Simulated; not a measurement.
# Zone-centre vibrations of ScF₃

ScF₃ in the cubic space group Pm3̄m; a = 3.973 Å. The modes were computed with LDA by linear response (a plane-wave cutoff of 420 eV and 6 × 6 × 6 k-points), at the computed lattice constants. Each line is drawn with a width of 12 cm⁻¹, chosen for the plot; the lines are those of transverse modes, and the longitudinal ones of polar modes lie higher.

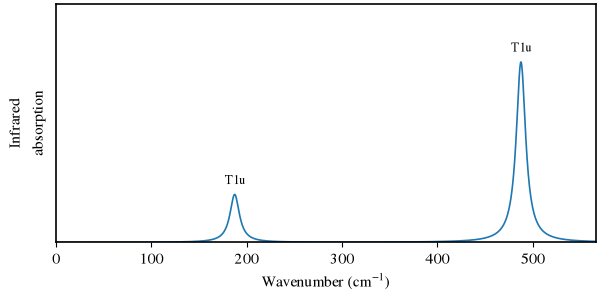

The primitive cell has four atoms, so there are 9 optical modes at the zone centre; they fall on three frequencies. In the infrared spectrum the T1u mode at 487.7 cm⁻¹ stands out. The vibrations raise the dielectric constant from 2.28 (electrons alone) to 7.95.

| frequency (cm⁻¹) | modes | symmetry | infrared (strongest = 100) |
| --- | --- | --- | --- |
| 124.1 | 3 | T2u | 0 |
| 187.5 | 3 | T1u | 27 |
| 487.7 | 3 | T1u | 100 |

Cost of the run (DFPT phonons, LDA, ScF3, 4 atoms, k-mesh 6×6×6, cutoff 420 eV): 32 s of wall time on 2 threads of Arm Neoverse V1, shared host.
